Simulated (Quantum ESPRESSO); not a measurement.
**LiPF6 (R-3): cell and dielectric tensors by ph.x**

Aim: the relaxed cell of LiPF6 (R-3) and its electronic and static dielectric tensors, which screen a charged defect from its periodic copies.

Calculated with Quantum ESPRESSO 7.5; Quantum ESPRESSO plane-wave DFT, PBEsol, GBRV 1.5 PBEsol potentials.

**1. Starting point**

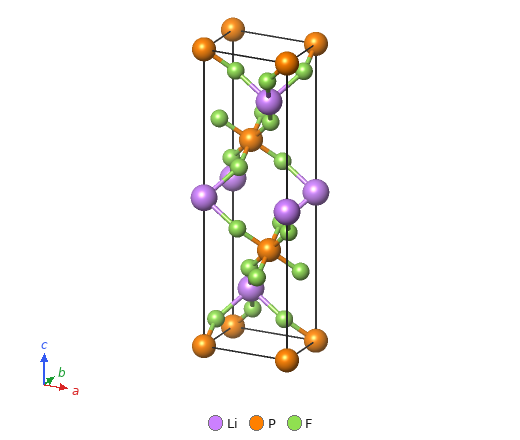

The cell as given, slightly off an axis (lithium purple, phosphorus orange, fluorine green). This picture shows the conventional cell, with its axes. Bonds to atoms that aren't drawn are left out. Some periodic images of atoms are drawn too.

**2. Relaxing cell and atoms**

Linear response needs a structure at rest, so cell and atoms are relaxed first, and a last SCF run takes the basis of the final cell.

File pw.in:

```
&CONTROL
  calculation = 'vc-relax'
  prefix = 'pwscf'
  outdir = './tmp'
  pseudo_dir = './pseudo'
  tprnfor = .true.
  tstress = .true.
  disk_io = 'low'
  nstep = 70
  forc_conv_thr = 0.00019
  etot_conv_thr = 0.0001
/
&SYSTEM
  ibrav = 0
  nat = 8
  ntyp = 3
  ecutwfc = 40
  ecutrho = 324
  nbnd = 29
  occupations = 'fixed'
/
&ELECTRONS
  conv_thr = 8d-09
  electron_maxstep = 100
  mixing_beta = 0.5
/
&IONS
  ion_dynamics = 'bfgs'
/
&CELL
  press_conv_thr = 0.3
/
ATOMIC_SPECIES
Li     6.9400 li_pbesol_v1.4.uspp.F.UPF
P     30.9738 p_pbesol_v1.5.uspp.F.UPF
F     18.9984 f_pbesol_v1.4.uspp.F.UPF
CELL_PARAMETERS angstrom
   2.4012630000    1.3863699000    4.1537747000
  -2.4012630000    1.3863699000    4.1537747000
   0.0000000000   -2.7727397000    4.1537747000
ATOMIC_POSITIONS crystal
Li     0.5000000000    0.5000000000    0.5000000000
P      1.0000000000    0.0000000000    0.0000000000
F      0.6739157100    0.8830614000    0.2186318000
F      0.8830614000    0.2186318000    0.6739157100
F      0.2186318000    0.6739157100    0.8830614000
F      0.1169386000    0.7813682000    0.3260842900
F      0.7813682000    0.3260842900    0.1169386000
F      0.3260842900    0.1169386000    0.7813682000
K_POINTS automatic
7 7 7 0 0 0
```

Command:

```sh
> OMP_NUM_THREADS=1 mpirun -n 8 pw.x -nk 8 -in pw.in > pw.out
```

Output:

```text
[shortened: banners, details of potentials and solvers, and blank lines are left out]
     Message from routine setup:
     using ibrav=0 with symmetry is DISCOURAGED, use correct ibrav instead
     K-points division:     npool     =       8
     G-vector sticks info
     bravais-lattice index     =            0
     lattice parameter (alat)  =       9.4377  a.u.
     unit-cell volume          =     559.8989 (a.u.)^3
     number of atoms/cell      =            8
     number of atomic types    =            3
     number of electrons       =        50.00
     number of Kohn-Sham states=           29
     kinetic-energy cutoff     =      40.0000  Ry
     charge density cutoff     =     324.0000  Ry
     scf convergence threshold =      8.0E-09
     mixing beta               =       0.5000
     number of iterations used =            8  plain     mixing
     energy convergence thresh.=      1.0E-04
     force convergence thresh. =      1.9E-04
     press convergence thresh. =      3.0E-01
     Exchange-correlation= SLA  PW   PSX  PSC
                           (   1   4  10   8   0   0   0)
     nstep                     =           70
     crystal axes: (cart. coord. in units of alat)
               a(1) = (   0.480811   0.277597   0.831721 )
               a(2) = (  -0.480811   0.277597   0.831721 )
               a(3) = (   0.000000  -0.555193   0.831721 )
     PseudoPot. # 1 for Li read from file:
     li_pbesol_v1.4.uspp.F.UPF
     Pseudo is Ultrasoft, Zval =  3.0
     PseudoPot. # 2 for P  read from file:
     p_pbesol_v1.5.uspp.F.UPF
     Pseudo is Ultrasoft + core correction, Zval =  5.0
[...]
PseudoPot. # 3 for F  read from file:
     f_pbesol_v1.4.uspp.F.UPF
     Pseudo is Ultrasoft, Zval =  7.0
     atomic species   valence    mass     pseudopotential
     Li                3.00     6.94000     Li( 1.00)
     P                 5.00    30.97380     P ( 1.00)
     F                 7.00    18.99840     F ( 1.00)
      6 Sym. Ops., with inversion, found
     site n.     atom                  positions (alat units)
         1        Li     tau(   1) = (   0.0000000   0.0000000   1.2475822  )
         2        P      tau(   2) = (   0.4808113   0.2775966   0.8317215  )
[...]
number of k points=    60
                       cart. coord. in units 2pi/alat
        k(    1) = (   0.0000000   0.0000000   0.0000000), wk =   0.0058309
        k(    2) = (   0.0000000  -0.1715405   0.0572536), wk =   0.0349854
[...]
Dense  grid:    54999 G-vectors     FFT dimensions: (  60,  60,  60)
     Smooth grid:    19129 G-vectors     FFT dimensions: (  40,  40,  40)
     starting charge      49.5490, renormalised to      50.0000
     Self-consistent Calculation
     iteration #  1     ecut=    40.00 Ry     beta= 0.50
     total energy              =    -321.38594422 Ry
     estimated scf accuracy    <       0.65211333 Ry
     iteration #  2     ecut=    40.00 Ry     beta= 0.50
[...]
total energy              =    -321.60303674 Ry
     estimated scf accuracy    <       0.00000004 Ry
     iteration #  9     ecut=    40.00 Ry     beta= 0.50
[...]
k = 0.0000 0.0000 0.0000 (  2373 PWs)   bands (ev):
   -39.8767 -23.2385 -20.9261 -20.9038 -20.9038 -20.0398 -20.0398  -8.1979
    -5.2219  -5.2219  -5.0158  -3.2389  -3.0612  -3.0612  -2.1454  -2.1454
[...]
k = 0.0000-0.1715 0.0573 (  2396 PWs)   bands (ev):
   -39.8767 -23.2151 -20.9443 -20.9185 -20.9021 -20.0508 -20.0409  -8.1421
    -5.2272  -5.1499  -4.9933  -3.1594  -3.0609  -2.9633  -2.2373  -2.2144
[...]
[... the bands of further k-points are left out ...]
     highest occupied, lowest unoccupied level (ev):     0.4340    8.6318
!    total energy              =    -321.60303675 Ry
     estimated scf accuracy    <          1.4E-09 Ry
[...]
convergence has been achieved in   9 iterations
     Forces acting on atoms (cartesian axes, Ry/au):
     atom    1 type  1   force =     0.00000000    0.00000000    0.00000000
     atom    2 type  2   force =     0.00000000   -0.00000000   -0.00000000
[...]
Total force =     0.028604     Total SCF correction =     0.000061
          total   stress  (Ry/bohr**3)                   (kbar)     P=       35.33
   0.00023247  -0.00000000  -0.00000000           34.20       -0.00       -0.00
   0.00000000   0.00023247  -0.00000000            0.00       34.20       -0.00
[...]
number of scf cycles    =   1
     number of bfgs steps    =   0
     enthalpy           new  =    -321.6030367499 Ry
     new trust radius        =       0.0302322359 bohr
[...]
new unit-cell volume =    570.04417 a.u.^3 (    84.47183 Ang^3 )
[...]
CELL_PARAMETERS (angstrom)
   2.415218246   1.394426965   4.180310268
  -2.415218246   1.394426965   4.180310268
[...]
ATOMIC_POSITIONS (crystal)
Li               0.5000000000        0.5000000000        0.5000000000
P                1.0000000000       -0.0000000000        0.0000000000
[...]
Self-consistent Calculation
     iteration #  1     ecut=    40.00 Ry     beta= 0.50
     total energy              =    -321.60409958 Ry
     estimated scf accuracy    <       0.00057863 Ry
[... 113 further cycles ...]
     iteration #  1     ecut=    40.00 Ry     beta= 0.50
     c_bands:  1 eigenvalues not converged
     c_bands:  1 eigenvalues not converged
     c_bands:  1 eigenvalues not converged
     c_bands:  1 eigenvalues not converged
[...]
total energy              =    -321.60618749 Ry
     estimated scf accuracy    <          1.2E-10 Ry
     iteration # 10     ecut=    40.00 Ry     beta= 0.50
     End of self-consistent calculation
          k = 0.0000 0.0000 0.0000 (  2531 PWs)   bands (ev):
   -40.4140 -23.4634 -21.2471 -21.2222 -21.2222 -20.3841 -20.3841  -8.5452
    -5.5200  -5.5200  -5.3482  -3.4958  -3.3378  -3.3378  -2.5145  -2.5145
[...]
k =-0.0000-0.1692 0.0564 (  2502 PWs)   bands (ev):
   -40.4140 -23.4427 -21.2593 -21.2380 -21.2206 -20.3940 -20.3858  -8.4927
    -5.5276  -5.4527  -5.3223  -3.4232  -3.3356  -3.2496  -2.5980  -2.5792
[...]
[... the bands of further k-points are left out ...]
     highest occupied, lowest unoccupied level (ev):     0.0437    7.9367
!    total energy              =    -321.60618749 Ry
     estimated scf accuracy    <          7.4E-12 Ry
     The total energy is the sum of the following terms:
     one-electron contribution =    -176.58278515 Ry
     hartree contribution      =     113.48881208 Ry
     xc contribution           =     -64.96580668 Ry
     ewald contribution        =    -193.54640775 Ry
     convergence has been achieved in  10 iterations
     Forces acting on atoms (cartesian axes, Ry/au):
     atom    1 type  1   force =     0.00000000   -0.00000000   -0.00000000
     atom    2 type  2   force =    -0.00000000   -0.00000000   -0.00000000
[...]
Total force =     0.000158     Total SCF correction =     0.000017
     SCF correction compared to forces is large: reduce conv_thr to get better values
          total   stress  (Ry/bohr**3)                   (kbar)     P=        3.66
   0.00002488  -0.00000000  -0.00000000            3.66       -0.00       -0.00
   0.00000000   0.00002488  -0.00000000            0.00        3.66       -0.00
[...]
JOB DONE.
```

Run time: 3.4 min. Hardware: 8 MPI ranks of Arm Neoverse V2, shared host; peak memory 0.99 GiB.

The volume goes from 82.97 to 86.57 Å³, a change of 4.3 %.

**3. Response to a field and to displacements**

After an SCF run on the relaxed cell, ph.x solves the response to a uniform field (electronic tensor, Born charges) and to each displacement at the zone centre; dynmat.x imposes the sum rule and adds the polar modes' share, which gives the static tensor.

File pw.in:

```
&CONTROL
  calculation = 'scf'
  prefix = 'pwscf'
  outdir = './tmp'
  pseudo_dir = './pseudo'
  tprnfor = .true.
  disk_io = 'low'
/
&SYSTEM
  ibrav = 0
  nat = 8
  ntyp = 3
  ecutwfc = 40
  ecutrho = 324
  nbnd = 29
  occupations = 'fixed'
/
&ELECTRONS
  conv_thr = 8d-09
  electron_maxstep = 100
  mixing_beta = 0.5
/
ATOMIC_SPECIES
Li     6.9400 li_pbesol_v1.4.uspp.F.UPF
P     30.9738 p_pbesol_v1.5.uspp.F.UPF
F     18.9984 f_pbesol_v1.4.uspp.F.UPF
CELL_PARAMETERS angstrom
   2.4349581377    1.4058237964    4.2149168677
  -2.4349581377    1.4058237964    4.2149168677
   0.0000000000   -2.8116474929    4.2149168682
ATOMIC_POSITIONS crystal
Li     0.5000000000    0.5000000000    0.5000000000
P      1.0000000000    0.0000000000    0.0000000000
F      0.6790117608    0.8798014090    0.2185201094
F      0.8798014091    0.2185201095    0.6790117606
F      0.2185201093    0.6790117607    0.8798014091
F      0.1201985909    0.7814798905    0.3209882394
F      0.7814798907    0.3209882393    0.1201985909
F      0.3209882392    0.1201985910    0.7814798906
K_POINTS automatic
6 6 6 0 0 0
```

File ph.in:

```
dielectric tensors
&INPUTPH
  prefix = 'pwscf'
  outdir = './tmp'
  tr2_ph = 1d-15
  epsil = .true.
  trans = .true.
  fildyn = 'dyn'
  alpha_mix(1) = 0.5
/
0.0 0.0 0.0
```

File dynmat.in:

```
&INPUT
  fildyn = 'dyn'
  asr = 'crystal'
  lperm = .true.
/
```

Command:

```sh
> OMP_NUM_THREADS=1 mpirun -n 8 pw.x -nk 8 -in pw.in > pw.out
> OMP_NUM_THREADS=1 mpirun -n 8 ph.x -nk 8 -in ph.in > ph.out
> OMP_NUM_THREADS=1 dynmat.x -in dynmat.in > dynmat.out
```

Output:

```text
[shortened: banners, details of potentials and solvers, and blank lines are left out]
[banner, memory and clock lines left out]
     ./tmp/pwscf.save/
     IMPORTANT: XC functional enforced from input :
     Exchange-correlation= PBESOL
                           (   1   4  10   8   0   0   0)
     Any further DFT definition will be discarded
     Please, verify this is what you really want
     G-vector sticks info
     Number and degeneracy of irreps per q-point
       N         xq(1)         xq(2)         xq(3)   N irreps
Eigenvectors exchange needed    4    7
Eigenvectors exchange needed    6    9
Eigenvectors exchange needed    8    9
Eigenvectors exchange needed   15   20
Eigenvectors exchange needed   17   22
Eigenvectors exchange needed   19   24
Eigenvectors exchange needed   21   24
Eigenvectors exchange needed   23   24
       1   0.000000000   0.000000000   0.000000000      16
        1   1   1   2   2   2   1   1   1   1   1   2   2   2   2   2
     Calculation of q =    0.0000000   0.0000000   0.0000000
     dielectric tensors
     bravais-lattice index     =            0
     lattice parameter (alat)  =       9.5746  a.u.
     unit-cell volume          =     584.1969 (a.u.)^3
     number of atoms/cell      =            8
     number of atomic types    =            3
     kinetic-energy cut-off    =      40.0000  Ry
     charge density cut-off    =     324.0000  Ry
     convergence threshold     =      1.0E-15
     beta                      =       0.5000
     number of iterations used =            4
     Exchange-correlation= PBESOL
                           (   1   4  10   8   0   0   0)
     crystal axes: (cart. coord. in units of alat)
               a(1) = (  0.4806  0.2775  0.8319 )
               a(2) = ( -0.4806  0.2775  0.8319 )
               a(3) = (  0.0000 -0.5549  0.8319 )
     Atoms inside the unit cell:
     site n.  atom      mass           positions (alat units)
        1  Li      6.9400   tau(    1) = (    0.00000    0.00000    1.24784  )
        2  P      30.9738   tau(    2) = (    0.48059    0.27747    0.83190  )
        3  F      18.9984   tau(    3) = (   -0.09650    0.31125    1.47855  )
        4  F      18.9984   tau(    4) = (    0.31780   -0.07206    1.47855  )
        5  F      18.9984   tau(    5) = (   -0.22131   -0.23920    1.47855  )
        6  F      18.9984   tau(    6) = (   -0.31780    0.07206    1.01713  )
        7  F      18.9984   tau(    7) = (    0.22131    0.23920    1.01713  )
        8  F      18.9984   tau(    8) = (    0.09650   -0.31125    1.01713  )
     Computing dynamical matrix for
                    q = (   0.0000000   0.0000000   0.0000000 )
      7 Sym.Ops. (with q -> -q+G )
     G cutoff =  752.3568  (  57573 G-vectors)     FFT grid: ( 60, 60, 60)
     G cutoff =  371.5342  (  19989 G-vectors)  smooth grid: ( 40, 40, 40)
     number of k points=    40
                       cart. coord. in units 2pi/alat
        k(    1) = (   0.0000000   0.0000000   0.0000000), wk =   0.0092593
[... left out ...]
     PseudoPot. # 1 for Li read from file:
     li_pbesol_v1.4.uspp.F.UPF
     Pseudo is Ultrasoft, Zval =  3.0
     PseudoPot. # 2 for P  read from file:
     p_pbesol_v1.5.uspp.F.UPF
[... left out ...]
     Representation #   1 mode #   1
     Self-consistent Calculation
[... left out ...]
     Self-consistent Calculation
[... left out ...]
     Self-consistent Calculation
[... left out ...]
     Self-consistent Calculation
[... left out ...]
          Dielectric constant in cartesian axis
          (       1.940515479       0.000000010      -0.000000000 )
          (      -0.000000010       1.940515443      -0.000000007 )
          (       0.000000000      -0.000000007       1.942435966 )
[... left out ...]
     freq (    1) =       0.073440 [THz] =       2.449697 [cm-1]
     freq (    2) =       0.145160 [THz] =       4.842005 [cm-1]
     freq (    3) =       0.145160 [THz] =       4.842005 [cm-1]
     freq (    4) =       2.788332 [THz] =      93.008757 [cm-1]
     freq (    5) =       2.788332 [THz] =      93.008758 [cm-1]
     freq (    6) =       3.506322 [THz] =     116.958325 [cm-1]
     freq (    7) =       7.582432 [THz] =     252.922700 [cm-1]
     freq (    8) =       7.806389 [THz] =     260.393117 [cm-1]
     freq (    9) =       7.806389 [THz] =     260.393121 [cm-1]
     freq (   10) =       8.787386 [THz] =     293.115642 [cm-1]
     freq (   11) =       8.787386 [THz] =     293.115643 [cm-1]
     freq (   12) =       9.255486 [THz] =     308.729772 [cm-1]
     freq (   13) =      13.341644 [THz] =     445.029326 [cm-1]
     freq (   14) =      13.390866 [THz] =     446.671208 [cm-1]
     freq (   15) =      13.390866 [THz] =     446.671209 [cm-1]
     freq (   16) =      15.783078 [THz] =     526.466816 [cm-1]
     freq (   17) =      15.927352 [THz] =     531.279289 [cm-1]
     freq (   18) =      15.927353 [THz] =     531.279294 [cm-1]
     freq (   19) =      16.404503 [THz] =     547.195315 [cm-1]
     freq (   20) =      16.404503 [THz] =     547.195319 [cm-1]
     freq (   21) =      21.770219 [THz] =     726.176343 [cm-1]
     freq (   22) =      23.842863 [THz] =     795.312295 [cm-1]
     freq (   23) =      23.842863 [THz] =     795.312307 [cm-1]
     freq (   24) =      24.147783 [THz] =     805.483348 [cm-1]
[... left out ...]
     freq (   1-   1) =          2.4  [cm-1]   --> A_u             I
     freq (   2-   2) =          4.8  [cm-1]   --> E_u             I
     freq (   3-   3) =          4.8  [cm-1]   --> E_u*            I
     freq (   4-   4) =         93.0  [cm-1]   --> E_g             R
     freq (   5-   5) =         93.0  [cm-1]   --> E_g*            R
     freq (   6-   6) =        117.0  [cm-1]   --> A_g             R
     freq (   7-   7) =        252.9  [cm-1]   --> A_u             I
     freq (   8-   8) =        260.4  [cm-1]   --> E_u             I
     freq (   9-   9) =        260.4  [cm-1]   --> E_u*            I
     freq (  10-  10) =        293.1  [cm-1]   --> E_u             I
     freq (  11-  11) =        293.1  [cm-1]   --> E_u*            I
     freq (  12-  12) =        308.7  [cm-1]   --> A_u             I
     freq (  13-  13) =        445.0  [cm-1]   --> A_g             R
     freq (  14-  14) =        446.7  [cm-1]   --> E_g             R
     freq (  15-  15) =        446.7  [cm-1]   --> E_g*            R
     freq (  16-  16) =        526.5  [cm-1]   --> A_u             I
     freq (  17-  17) =        531.3  [cm-1]   --> E_u             I
     freq (  18-  18) =        531.3  [cm-1]   --> E_u*            I
     freq (  19-  19) =        547.2  [cm-1]   --> E_g             R
     freq (  20-  20) =        547.2  [cm-1]   --> E_g*            R
     freq (  21-  21) =        726.2  [cm-1]   --> A_g             R
     freq (  22-  22) =        795.3  [cm-1]   --> E_u             I
     freq (  23-  23) =        795.3  [cm-1]   --> E_u*            I
     freq (  24-  24) =        805.5  [cm-1]   --> A_u             I
```

It took 13 min on 8 MPI ranks; peak memory 1.4 GiB; 1.8 h of CPU time.

dynmat.x ends with

```
# mode   [cm-1]    [THz]      IR
    1     -0.00   -0.0000    0.0000
    2      0.00    0.0000    0.0000
    3      0.00    0.0000    0.0000
    4     93.01    2.7883    0.0000
    5     93.01    2.7883    0.0000
    6    116.96    3.5063    0.0000
    7    253.21    7.5911    7.3145
    8    260.71    7.8158    6.2681
    9    260.71    7.8158    6.2681
   10    293.15    8.7885    0.9088
   11    293.15    8.7885    0.9088
   12    308.74    9.2559    1.0641
   13    445.03   13.3416    0.0000
   14    446.67   13.3909    0.0000
   15    446.67   13.3909    0.0000
   16    526.47   15.7832    0.3667
   17    531.27   15.9270    1.0090
   18    531.27   15.9270    1.0090
   19    547.20   16.4045    0.0000
   20    547.20   16.4045    0.0000
   21    726.18   21.7702    0.0000
   22    795.31   23.8429   14.0011
   23    795.31   23.8429   14.0011
   24    805.47   24.1475   13.7054

Electronic dielectric permittivity tensor (relative, adimensional)
         1.940515   -0.000000    0.000000
         0.000000    1.940515   -0.000000
        -0.000000   -0.000000    1.942436

 ... with zone-center polar mode contributions
         5.106555    0.000000    0.000000
         0.000000    5.106554   -0.000000
         0.000000   -0.000000    5.581205
```

Electronic dielectric tensor:

```
1.94 0.00 0.00
0.00 1.94 0.00
0.00 0.00 1.94
```

Static dielectric tensor:

```
5.11 0.00 0.00
0.00 5.11 0.00
0.00 0.00 5.58
```

Optical modes at the zone centre without the long-range field (cm⁻¹): 93, 93, 117, 253, 261, 261, 293, 293, 309, 445, 447, 447, 526, 531, 531, 547, 547, 726, 795, 795, 805.

**4. What came out**

```
electronic dielectric constant, mean              : 1.94
static dielectric constant, mean                  : 5.26
lowest optical mode                               : 93 cm⁻¹
highest optical mode without the long-range field : 805 cm⁻¹
```

What this shows: The electrons alone screen by 1.94 on average and the ions raise this to 5.26, so the ions give 63 % of the static constant. The static tensor is anisotropic, from 5.11 to 5.58. All optical modes are real, so the cell is stable against zone-centre distortions; other wavevectors weren't tested. A semilocal functional tends to give too large an electronic constant, the mesh wasn't converged for it, and all is harmonic and at 0 K.

[Logs are printed without paths, hosts, clocks, repeated set-up lines and the standing remarks that a program may print on its own settings, such as how far it seeks lower states.]

[Hosts, paths, dates, database ids (printed as entryN), source tags and the programs' standing remarks are cut or masked in the printed files.]
